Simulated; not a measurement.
# AgCl (Fm-3m): H_Cl, q = +1, part 2 of 2

Wanted: the geometry of H_Cl at charge +1 in AgCl (Fm-3m), and the states that it brings. We take a cell of 54 host atoms with 1 Cl taken out and 1 H put in.

Plane-wave PAW DFT, r2SCAN; relaxation and single points of a defect supercell at fixed charge in a uniform background.

So far: Set-up; Geometry, r2SCAN.

### Step 2. Geometry, r2SCAN (continued)

Level of this step: plane-wave PAW DFT, r2SCAN; relaxation of all atoms of a defect supercell at fixed charge in a uniform background; PAW set soft_1.

Relaxation path (22 of 24):

```csv
step,energy less that of the first step (eV),largest force component (eV/Å)
1,0.0000,0.3987
2,-0.4154,0.3473
3,-0.7314,0.5287
4,-1.0965,0.5615
5,-1.3735,0.5186
6,-1.5610,0.8949
8,-1.7279,0.0717
9,-1.7485,0.0512
10,-1.7577,0.0671
11,-1.7656,0.0431
12,-1.7768,0.0391
13,-1.7744,0.0737
14,-1.7811,0.0238
15,-1.7872,0.0312
16,-1.7955,0.0629
17,-1.8127,0.0726
19,-1.8127,0.0726
20,-1.8126,0.0817
21,-1.8190,0.0230
22,-1.8203,0.0372
23,-1.8213,0.0208
24,-1.8222,0.0038
```

Relaxation steps 13, 18, 20 were tried and not accepted.

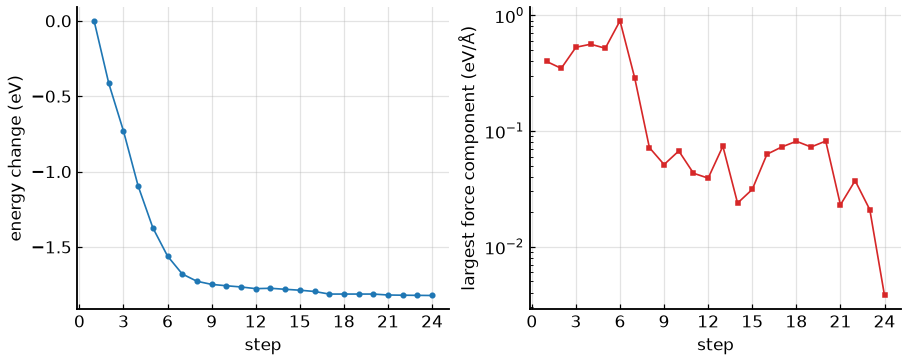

Energy and largest force along the relaxation.

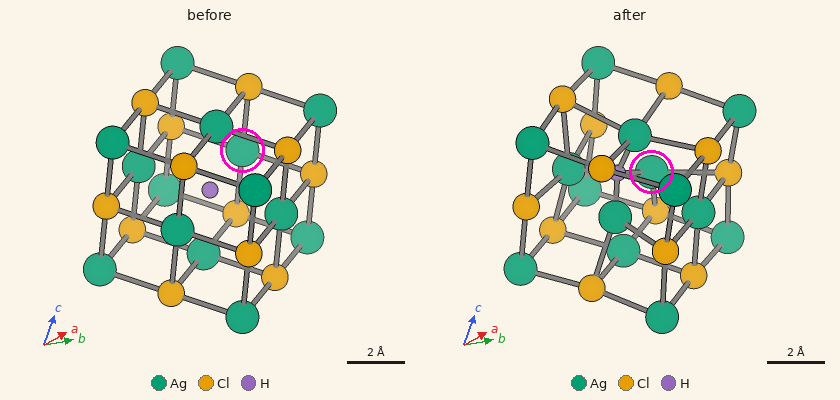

Before and after: the atoms that start within 5 Å of the centre. Ag35, which moves most, is ringed if it is among them.

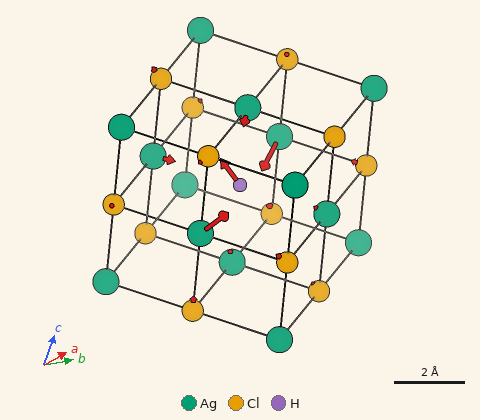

Displacements in the relaxation from the typed sites near the centre, scaled, the mean shift taken out; the longest in the cell stands for 1.21 Å.

The atoms that moved most (Å, from the sites as typed, ahead of the random displacement, the mean shift of all atoms taken out):

```csv
atom,dx,dy,dz,length
Ag35,-1.191,-0.143,0.126,1.206
Ag45,1.191,-0.127,0.141,1.206
H28,0.000,0.553,-0.550,0.780
Cl6,0.018,-0.017,0.384,0.385
Cl42,-0.019,-0.383,0.016,0.384
Ag29,0.006,0.033,0.375,0.377
Ag47,-0.008,-0.373,-0.035,0.375
Cl38,-0.253,-0.073,0.106,0.284
```

The largest force component ends at 0.0038 eV/Å, within the tolerance of 0.02 eV/Å. The energy fell by 1.82 eV, counted from the randomly displaced start.

Neighbours of H28 at the end:

```csv
atom,distance (Å)
Ag45,1.855
Ag35,1.855
Ag47,1.917
Ag29,1.919
Ag51,3.240
Ag33,3.245
Cl24,3.321
Cl12,3.636
Cl40,3.637
Cl22,3.644
Cl30,3.645
```

### Step 3. Single point

The relaxed structure is kept and the sampling changed to a 2×2×2 shifted mesh. This run also reports how far each state near the gap is spread, and the spin density at the nuclei.

The sampling is now a 2×2×2 shifted mesh.

Input file qp1_M1.point/input.yaml:

```yaml
crystal:
  checkpoint: "../qp1_M1.relax.run"
  host: checkpoint
total_charge: 1
basis:
  ecutwfc: 500
  xc_grid: 2
hamiltonian:
  xc: r2scan
  pseudopotentials: { kind: paw, paw: { folder: soft_1 } }
kpoints:
  mp_grid: { grid: [2, 2, 2], shift: [0.5, 0.5, 0.5] }
magnetization:
  spin_polarized: true
  initial_magnetization: 1
  spin_locking: { lock_magnetization: hard }
scf:
  occupations: { method: fermi_dirac, width: 0.01 }
  max_iter: 60
output:
  forces: true
  eigenvalues: true
  charged_corrections:
    epsilon: 5.33
    static_epsilon: 16.41
    defect_position: [0.5, 0.5, 0.5]
  eigenstates: { localisation: true }
  populations: true
  efg: {}
checkpoint:
  read: "../qp1_M1.relax.run"
  write: "../qp1_M1.point.run"
  compress: false
  write_wavefunctions: false
  write_every: 100000
```

Command:

```console
$ dft run input.yaml --threads 4 --pin off --max-ram 15073MiB --backend cpu --events-out ev --progress --plain --runs-dir out
```

Numbers of over 12 decimals in the logs are rounded to 6 here.

The log of the run:

```text
[...]
crystal.checkpoint: the structure is that of <dir>, a `relax` run, at its step 24: its result, under r2scan at a charge of 1 e; 54 atoms read, 0 with a starting moment; crystal.structure_sha256 for this input is
Ag: output.efg is read without spin–orbit coupling, which moves field gradients at and beside such atoms by some per cent and up to a factor of two; PAW files take it under magnetization.noncollinear and magnetization.spin_orbit
[...]
Crystal: 54 atoms, lattice volume = 1151.026 Å³
Basis set: ecut = 500 eV, 29123 PW (Γ), exchange–correlation on 180×180×180 points (8 copies of the dense FFT grid, shifted against one another)
Bands: 418, of which v1, the nominal top of the filled ones, is band 348 counted from 1 (347 counted from 0)
Symmetry: 1 space group operations
[...]
k-points: 4 of 8 (time reversal used)
[...]
Stability of the state it starts from, as read at its close in the collinear treatment: not read, because the mixer in use, unlike msr1, does not test its closes by its own steps (another_mixer); its run was given moments
Starting moments: Σ|m| = 1 μB on 54 of 54 sites; this step starts from the density that it was given
[...]
SCF iter   1: F=—  HF=-233535.720535 eV  |F-HF|=—  |Δ(HF+E_count)|=         —  Δρ=1.17e-3 (↑3.85e-4 ↓1.17e-3)  dr2=2.52e-2  dr2_τ=3.39e-4  dr2_m=3.50e-3  M=1.000 μB ∫|m|=1.102 μB  β_m=1.20  ethr=3.88e-6  ⟨swp⟩=5.8  Hψ=20666  notcnv=0
[...]
spin=Collinear: Kerker preconditioning applied to the charge; magnetization (m = ρ↑ − ρ↓) channel mixes plain (no charge-response kernel on spin).
SCF iter   2: F=—  HF=-233535.719712 eV  |F-HF|=—  |Δ(HF+E_count)|=   8.24e-4  Δρ=5.33e-4 (↑4.91e-4 ↓5.33e-4)  dr2=1.80e-2  dr2_τ=3.88e-5  dr2_m=5.08e-5  M=1.000 μB ∫|m|=1.097 μB  β_m=1.20  ethr=3.63e-6  ⟨swp⟩=2.0  Hψ=6531  notcnv=0  κ⁻¹=1.0e0(r=1)
[...]
SCF iter  18: F=-233535.719667 eV  HF=-233535.719667 eV  |F-HF|=5.49e-8  |Δ(HF+E_count)|=   2.44e-9  Δρ=1.11e-6 (↑9.65e-7 ↓1.11e-6)  dr2=8.12e-8  dr2_τ=4.06e-10  dr2_m=6.64e-10  M=1.000 μB ∫|m|=1.097 μB  ethr=1.44e-11  ⟨swp⟩=5.8  Hψ=10807  notcnv=0
SCF 1 converged in 18 iterations: F = -233535.719667 eV  dr2 = 8.12e-8
[...]
this state was not tested for a lower state beside it, because the mixer in use, unlike msr1, does not test its closes by its own steps (another_mixer; see scf.mixing.algorithm and scf.lower_state_search)
SCF converged after 18 iterations
Magnetization: 1.0000 μB (348.0000 up, 347.0000 down)
Absolute magnetization: 1.0950 μB (∫|ρ↑−ρ↓|, with the PAW one-centre terms)
[...]
Per-site moments (μB) at R_I (Å): [(0.00431284, 1.040075), (0.026150, 1.133012), (0.024560, 1.109630), [... 51 left out ...]
Free energy (F): -233535.719667 eV
[...]
Internal energy: -233535.710079 eV  (E = F + TS)
E sigma→0 (E₀):  -233535.714873 eV
Entropy (-TS):   -0.009588 eV (-0.178 meV/atom)
Fermi energy:    7.430715 (↑ 8.507189, ↓ 7.430715) eV
[...]
--- Forces (eV/Å), atoms counted from 1 ---
  atom   1  Ag    -0.00129813    -0.00164680     0.00560282
  atom   2  Cl    -0.01083548     0.00142821    -0.00017366
  [... 13 atoms left out ...]
  atom  16  Cl    -0.01381822     0.00934978     0.00084190
  [... 9 atoms left out ...]
  atom  26  Cl     0.01253814     0.00565989     0.00407434
  [... 1 atom left out ...]
  atom  28  H      0.00056023    -0.00601871     0.00303318
  atom  29  Ag    -0.01573790    -0.02615484    -0.00789798
  [... 3 atoms left out ...]
  atom  33  Ag    -0.00764308    -0.02835872    -0.00379553
  atom  34  Cl    -0.01380323    -0.00474886    -0.00514737
  atom  35  Ag     0.03374509     0.01496980     0.00264394
  [... 9 atoms left out ...]
  atom  45  Ag    -0.03355458    -0.00375193    -0.01370283
  [... 1 atom left out ...]
  atom  47  Ag     0.01752235     0.00733890     0.02768538
  [... 3 atoms left out ...]
  atom  51  Ag     0.00722952     0.00393919     0.02695873
  [... 3 atoms left out ...]
  max |Σ_I F_I| component: 4.62e-3 eV/Å
--- PAW observables at the nuclei: V_zz in 10²¹ V/m², potentials from the cell's mean, atoms counted from 1 ---
  [... 30 lines on atoms farther from the defect left out ...]
  atom  16  Cl V_zz =    +5.199019   η = 0.7701   by run symmetry: allowed
            electrostatic potential = -1776.994175 V   contact ρ = 24242.713538 e/Å³   contact ρ_s (e/Å³): all electrons +0.016915, valence +0.012400
  [... 18 lines on atoms farther from the defect left out ...]
  atom  26  Cl V_zz =    +4.967124   η = 0.9158   by run symmetry: allowed
[...]
atom  28  H  V_zz =    +0.162068   η = 0.5695   by run symmetry: allowed
[...]
atom  29  Ag V_zz =    -4.011998   η = 0.2589   by run symmetry: allowed
[...]
atom  33  Ag V_zz =    +4.899704   η = 0.1672   by run symmetry: allowed
[...]
atom  34  Cl V_zz =    +4.997976   η = 0.9106   by run symmetry: allowed
[...]
atom  35  Ag V_zz =    +6.290048   η = 0.9851   by run symmetry: allowed
[...]
atom  45  Ag V_zz =    +6.297431   η = 0.9853   by run symmetry: allowed
[...]
atom  47  Ag V_zz =    -4.036363   η = 0.2697   by run symmetry: allowed
[...]
atom  51  Ag V_zz =    +4.826477   η = 0.1590   by run symmetry: allowed
[...]
--- Charged-cell corrections in eV (Makov–Payne, q = +1.000 e, ε = 5.330 of the electrons, 16.410 with the ions) ---
[...]
E_corr1          = +0.372282  (monopole, q²α_M/2εL)
  F Makov-Payne    = n/a  (the rows are of the electrons' constant alone; dft place-levels tells what screens the charge)
[...]
--- Band table (eV; the first three rows and the last of 8) ---
[...]
[... further k-points left out ...]
--- Löwdin populations: 54 sites ---
  site symbol       q [e]    m [muB]
     0     Ag     18.4134     0.0038
     1     Cl      7.5079     0.0291
  [... 13 atoms left out ...]
    15     Cl      7.5125     0.0108
  [... 9 atoms left out ...]
    25     Cl      7.5135     0.0109
  [... 1 atom left out ...]
    27      H      1.3107     0.0048
    28     Ag     18.3842     0.0079
  [... 3 atoms left out ...]
    32     Ag     18.4146     0.0065
    33     Cl      7.5135     0.0109
    34     Ag     18.4112     0.0019
  [... 9 atoms left out ...]
    44     Ag     18.4112     0.0019
  [... 1 atom left out ...]
    46     Ag     18.3840     0.0079
  [... 3 atoms left out ...]
    50     Ag     18.4146     0.0064
  [... 3 atoms left out ...]
  spilling = 0.002888 (of n_electrons = 695.000000)
```

It took 5 min on 4 threads of Intel Xeon 6975P-C (Granite Rapids), shared host; peak memory 11 GiB.

Under r2SCAN at a 2×2×2 shifted mesh the largest force component on this structure is 0.03 eV/Å.

From eigenstates.tsv, first k-point; energies on the run's zero. The participation number counts the atoms that a state is spread over, of 54; bands count from 0.

```csv
spin,band,energy (eV),occupation,participation,largest share on,share
down,340,7.223,1.00,29.6,Cl38,0.06
down,341,7.260,1.00,34.1,Ag5,0.06
down,342,7.295,1.00,32.5,Ag1,0.10
down,343,7.358,1.00,38.7,Ag53,0.05
down,344,7.391,0.98,37.9,Ag27,0.04
down,345,7.404,0.94,41.6,Ag49,0.04
down,346,7.449,0.14,37.9,Ag25,0.05
down,347,7.457,0.07,38.9,Ag53,0.04
down,348,9.610,0.00,51.2,Ag31,0.03
down,349,10.439,0.00,15.7,Ag33,0.12
down,350,10.623,0.00,24.3,Ag29,0.09
up,342,7.267,1.00,31.0,Ag1,0.10
up,343,7.315,1.00,36.8,Ag53,0.05
up,344,7.346,1.00,44.6,Ag27,0.04
up,345,7.365,1.00,43.7,Ag43,0.04
up,346,7.397,1.00,39.7,Ag9,0.04
up,347,7.402,1.00,39.9,Ag49,0.04
up,348,9.603,0.00,51.1,Ag31,0.03
up,349,10.431,0.00,15.7,Ag33,0.12
up,350,10.617,0.00,24.3,Ag29,0.09
up,351,10.924,0.00,12.1,Ag45,0.18
up,352,11.284,0.00,31.4,Ag11,0.07
```

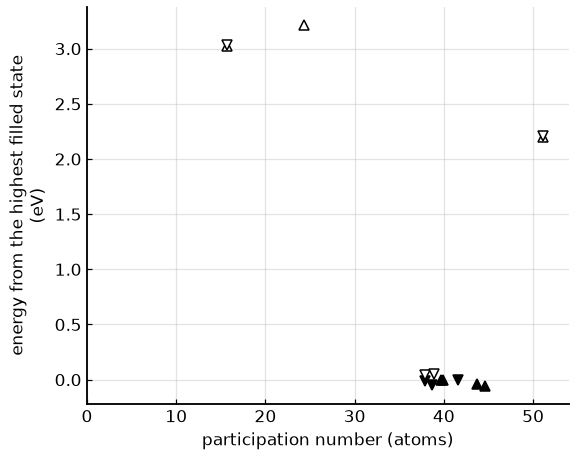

States next to the filling edge at the first k-point: energy against spread. Filled marks are occupied, open marks empty; triangles up and down are the spins.

Valence electrons by atom (Löwdin), nearest atoms first, with the excess over far atoms of the same element, which can also hold differences between inequivalent host sites (the log counts sites from 0):

```csv
atom,distance from the centre (Å),electrons,excess
H28,0.78,1.311,-
Ag35,1.58,18.411,0.034
Ag45,1.60,18.411,0.034
Ag29,2.40,18.384,0.007
Ag47,2.40,18.384,0.006
Ag51,2.65,18.415,0.037
Ag33,2.65,18.415,0.037
Cl34,3.75,7.514,0.001
```

The atoms' spheres hold 1.01 of the 1 μB, none over 0.04 μB.

Isotropic hyperfine couplings from the contact spin densities (Fermi contact term with core polarisation, no dipolar part), the largest:

```csv
atom,isotope,distance from the centre (Å),contact spin density (e/Å³),A (MHz)
Ag25,107Ag,4.81,-0.268,7.2
Ag41,107Ag,4.82,-0.267,7.2
Ag53,107Ag,4.77,-0.229,6.2
Ag27,107Ag,4.78,-0.227,6.1
H28,1H,0.78,0.00917,6.1
Ag9,107Ag,4.79,-0.217,5.8
Ag17,107Ag,4.78,-0.216,5.8
Ag31,107Ag,6.19,-0.206,5.5
Ag39,107Ag,6.20,-0.205,5.5
Cl52,35Cl,6.76,0.0835,5.4
```

From the caveats of place-levels on the r2SCAN run of this state at a 2×2×2 shifted mesh, each cut to its opening words:

- charge +1 (1 μB): it parts from the run at its places by a charge that spreads by about 4.5 Å along one vector (1.7 Å or more is wide), by its potential at epsilon 5.33, taken [...]
- charge +1 (1 μB): a band-filling correction moves a carrier to the host's band edge, which changes its energy by -0.151 eV
- charge +1 (1 μB): its alignment with the host at atomic sites is doubtful: the cell is too small to show whether the defect's potential has decayed: take a larger one
- charge +1 (1 μB): the far atoms show a dipole or second moment of the defect's charge, for which the correction takes or leaves out 0.258 eV: further moments aren't read, and [...]
- charge +1 (1 μB): flagged: stability check not made

### Step 4. What came out

```json
{
  "charge": "+1",
  "total moment": "1.00 μB, locked in the input",
  "energy gained in the first finished relaxation of this state as set up": "1.82 eV, from the randomly displaced start",
  "largest displacement from the ideal sites": "1.21 Å",
  "neighbours of H28": "Ag 1.86, Ag 1.86, Ag 1.92, Ag 1.92, Ag 3.24, Ag 3.25 Å",
  "move of H28 off its site": "0.78 Å",
  "states at the filling edge": "filled in part"
}
```

At charge +1 the cell relaxes by 1.82 eV from its start (a figure that depends in part on that start) in its first finished relaxation; after the last one (r2SCAN) atoms stand up to 1.21 Å from the ideal sites. place-levels (r2SCAN) holds charge +1 at 1 μB, and puts (+1/0) at 0.00 eV (with band filling) above the valence top, with a gap of 1.47 eV. The energy fell by 1.822 eV from the randomly displaced start; against the sites as typed, Ag35 ends farthest off, by 1.21 Å, once the mean shift is taken out. H28 ends 0.78 Å from where it was put, so the defect's name tells the start alone. Against a neutral run at the same places, place-levels reads the difference in charge as wide (4.50 Å where it is widest against the cell, wide from 1.66 Å); the carrier so read can be that of either run. Under r2SCAN at a 2×2×2 shifted mesh, some levels at the filling edge are filled in part, under a smearing of 0.01 eV. Under r2SCAN at a 2×2×2 shifted mesh, the place-levels run that reads this state adds a band-filling term of -0.15 eV, which it does where it finds carriers beyond a band edge of the host. Under r2SCAN the spin or a carrier reads as spread out; as far as it is, those hyperfine couplings shrink as the cell grows and aren't those of a centre alone. What this leaves open: r2SCAN makes the gap too small and tends to spread out bound carriers; spin–orbit coupling, which can matter with heavy atoms, is left out.

[Logs are printed without paths, hosts, clocks, repeated set-up lines and the standing remarks that a program may print on its own settings, such as how far it seeks lower states.]

[Hosts, paths, dates, database ids (printed as entryN), source tags and the programs' standing remarks are cut or masked in the printed files.]

[A defect's name tells the site on which it was built; relaxed atoms can leave that site.]

[For some hosts the program warned that the k-mesh of the response run may be too coarse for force constants and the static dielectric constant; such warnings are not shown here.]
